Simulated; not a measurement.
Single-point calculation, with input and output: SiC

SiC (F-43m, 2 atoms in the cell), computed with DFT PBEsol, scalar-relativistic, plane waves, PAW, PAW set soft_1, no spin polarisation.

The structure derives from an entry of the Crystallography Open Database.

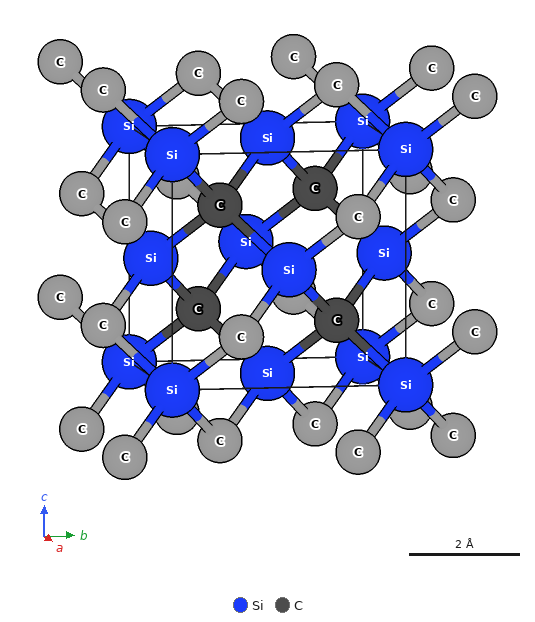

**Figure 1.** The structure as given in the input (ball-and-stick view of the cell 4 times as large as that of the calculation, set on its symmetry axes, seen slightly off an axis; neighbours outside the cell are drawn fainter).

Summary

| quantity | value |
| --- | --- |
| outcome | converged |
| space group (tolerance 0.01 Å) | F-43m (216) |
| electrons treated | 8 |
| free energy | −868.7075 eV |
| Fermi energy | 10.127 eV |
| gap on the k-point mesh | 1.24 eV |
| pressure | 1.39 GPa |
| largest force (length of the vector) | under 0.001 eV/Å |
| hardware | 4 threads of Intel Xeon (Sapphire Rapids), 32 GiB of memory available, shared host |
| peak memory | 0.32 GiB |

Notes

Warnings of the run: the PAW datasets were made with another functional.

The input
```yaml
crystal:
  lattice:
    - [0.0, 2.174, 2.174]
    - [2.174, 0.0, 2.174]
    - [2.174, 2.174, 0.0]
  atoms:
    - { symbol: Si, position: [0.0, 0.0, 0.0] }
    - { symbol: C, position: [0.75, 0.75, 0.75] }
basis:
  ecutwfc: 420
kpoints:
  mp_grid: { grid: [8, 8, 8] }
hamiltonian:
  xc: pbesol
  pseudopotentials: { kind: paw, paw: { folder: soft_1 } }
scf:
  occupations: { method: gaussian, width: 0.1 }
output:
  forces: true
  stress: true
  eigenvalues: true
```

Launched with:
```bash
dft run input.yaml --threads 4 --pin off --max-ram 8192MiB --backend cpu --events-out ev --progress --plain --runs-dir out
```

What the program printed
```
Warning: [file] the record states the generating functional pbe (its physics header spells it `PBE`), which answers neither for hamiltonian.xc's functional nor for the pbesol family's — results may be inconsistent (PPs are generated against a specific XC)
Warning: [file] the record states the generating functional pbe (its physics header spells it `PBE`), which answers neither for hamiltonian.xc's functional nor for the pbesol family's — results may be inconsistent (PPs are generated against a specific XC)
Engine: dft, x86_64-unknown-linux-gnu
Pseudopotentials: kind: paw
Pseudopotential: Si, paw, valence charge 4, recommended cutoff 420 eV (normal), [file]
Pseudopotential: C, paw, valence charge 4, recommended cutoff 420 eV (normal), [file]
Functional definition: PBEsol
  exchange = pbesol_x
  correlation = pbesol_c
Crystal: 2 atoms, lattice volume = 20.550 Å³
Basis set: ecut = 420 eV, 411 PW (Γ), exchange–correlation on 48×48×48 points (8 copies of the dense FFT grid, shifted against one another)
Bands: 8, of which v1, the nominal top of the filled ones, is band 4 counted from 1 (3 counted from 0)
Symmetry: 24 space group operations
Space group: F-43m (ITA 216), of the structure as read, at distance tolerance 2.7e-5 Å
k-points: 29 of 512 (time reversal used)
Non-local potential: Si, projectors of the file, l = 0: 2, l = 1: 2, l = 2: 1
Non-local potential: C, projectors of the file, l = 0: 2, l = 1: 2, l = 2: 1
PAW form: soft (Blöchl's): semilocal exchange-correlation on the pseudo side does not see the compensation charge
PAW frozen core: Si, regenerated for the run's functional, and the local potential with it (the file was generated under x = pbe(κ = 0.804, μ = 0.2195149727645171), c = pbe(β = 0.06672455060314922))
PAW frozen core: C, regenerated for the run's functional, and the local potential with it (the file was generated under x = pbe(κ = 0.804, μ = 0.2195149727645171), c = pbe(β = 0.06672455060314922))
PAW one-centre angular grid: Si, 110 points (default); XC on 64 Gauss nodes
PAW one-centre angular grid: C, 110 points (default); XC on 64 Gauss nodes
Initial density: superposition of atomic densities (chi_scale 0.1, normalization cell, long waves kept (reshape's long-wave potential 0.00 eV rms))
Initial wavefunctions: pseudopotential atomic-orbital guess
Functional: x = pbesol(κ = 0.804, μ = 0.12345679012345678), c = pbesol(β = 0.046)
SCF iter   1: F=—  HF=-870.155926 eV  |F-HF|=—  |Δ(HF+E_count)|=         —  Δρ=1.34e-1  dr2=4.53e0  ethr=3.10e-3  ⟨swp⟩=5.9  Hψ=1886  notcnv=0
preconditioner: auto → none  [insulator: Δε(μ)=3.158 eV  Ē_g=14.759 eV  σ=0.100 eV  W_gap=1.00  n_scr=0 (ndim 8)  ℏωp=23.2 eV  f_vac=0.000  D(μ)=0.00/eV (n_scr^D=0)  ε∞_Penn≈3.5]
SCF iter   2: F=—  HF=-868.790324 eV  |F-HF|=—  |Δ(HF+E_count)|=    1.37e0  Δρ=4.79e-2  dr2=2.90e-1  ethr=3.10e-3  ⟨swp⟩=3.1  Hψ=802  notcnv=0
SCF iter   3: F=—  HF=-868.713304 eV  |F-HF|=—  |Δ(HF+E_count)|=   7.70e-2  Δρ=1.88e-2  dr2=3.71e-2  ethr=3.10e-3  ⟨swp⟩=2.4  Hψ=484  notcnv=0
SCF iter   4: F=—  HF=-868.707381 eV  |F-HF|=—  |Δ(HF+E_count)|=   5.92e-3  Δρ=1.46e-3  dr2=2.53e-4  ethr=4.64e-4  ⟨swp⟩=1.6  Hψ=259  notcnv=0
SCF iter   5: F=—  HF=-868.707456 eV  |F-HF|=—  |Δ(HF+E_count)|=   7.51e-5  Δρ=1.71e-4  dr2=1.98e-6  ethr=3.16e-6  ⟨swp⟩=2.3  Hψ=350  notcnv=0
SCF iter   6: F=—  HF=-868.707462 eV  |F-HF|=—  |Δ(HF+E_count)|=   6.77e-6  Δρ=4.34e-5  dr2=1.76e-7  ethr=1.25e-9  ⟨swp⟩=7.0  Hψ=1355  notcnv=0
SCF iter   7: F=-868.707462 eV  HF=-868.707462 eV  |F-HF|=6.94e-10  |Δ(HF+E_count)|=   4.93e-8  Δρ=5.87e-6  dr2=2.90e-9  ethr=1.25e-9  ⟨swp⟩=4.0  Hψ=692  notcnv=0
SCF 1 converged in 7 iterations: F = -868.707462 eV  dr2 = 2.90e-9
  greatest PAW one-centre occupation: 0.645 electrons in one spin orbital (limit 2), on the C atom at site 1 (counted from 0), in its partial waves of l = 0
```

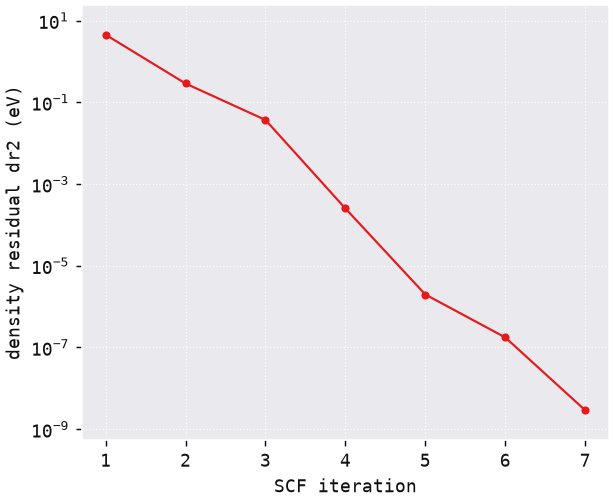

**Figure 2.** Convergence of the self-consistent field: density residual dr2 against the SCF iteration. The residual falls at every step.

```
SCF converged after 7 iterations
Free energy (F): -868.707462 eV
Harris-Foulkes:  -868.707462 eV  (|F-HF|=6.94e-10)
Internal energy: -868.707462 eV  (E = F + TS)
E sigma→0 (E₀):  -868.707462 eV
Fermi energy:    10.127112 eV
--- Per-component energies (eV) ---
  E_band       = 28.618335
  E_kinetic    = 133.263294
  E_local      = -94.438156  (includes V_loc(G=0)·N_el)
  E_nonlocal   = 45.442327
  E_hartree    = 31.244979
  E_xc         = -104.905667
  E_vxc        = -108.636630  (∫ρ·V_xc dr)
  E_paw        = -593.928195  (= ΣΔE_a)
  E_vpaw       = -9.502458  (= ΣTr[D̂ρ^β])
  E_aug_tail   = 0.000051  (compensation charges beyond the density's cutoff)
  E_ewald      = -285.438757
  E_core_change = 0.052661  (= ΣΔE_core)
  E_smearing   = -0.000000  (= −TS)
  E_closure    = 0.000000  (closes the sum)
  Σ components = -868.707462   (vs F -868.707462, Δ=0.00e0)
--- Forces (eV/Å), atoms counted from 1 ---
  atom   1  Si    -0.00000000     0.00000000    -0.00000000
  atom   2  C      0.00000000    -0.00000000    -0.00000000
  max |Σ_I F_I| component: 1.11e-16 eV/Å
--- Stress (GPa, compression-positive) ---
        1.385540       0.000000       0.000000
        0.000000       1.385540       0.000000
       -0.000000       0.000000       1.385540
  P = ⅓ Tr σ = 1.3855 GPa (13.855 kbar)
--- Band table (eV; the first three rows and the last of 29) ---
  k-point 0: bands = ["-5.9725", "9.5085", "9.5085", "9.5085", "15.7472", "16.7950", "16.7950", "16.7950"]
  k-point 1: bands = ["-5.6650", "8.0130", "9.3054", "9.3054", "15.9686", "17.1484", "17.1484", "17.3324"]
  k-point 2: bands = ["-4.7649", "5.1796", "8.8966", "8.8966", "15.4821", "17.3867", "17.3867", "18.8272"]
  k-point 28: bands = ["-0.6290", "2.4528", "4.4245", "4.7325", "14.6375", "18.9218", "18.9930", "19.1665"]
```

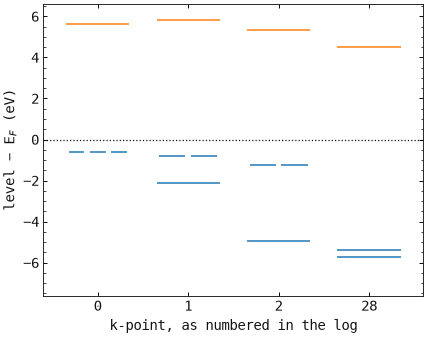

**Figure 3.** Kohn–Sham levels near the Fermi level (dotted) at the few k-points that the log prints; levels within 0.02 eV of each other stand side by side. Among these points the highest filled and lowest empty levels are 5.13 eV apart; the gap on the full mesh, 1.24 eV, has an edge at a point that isn't printed.
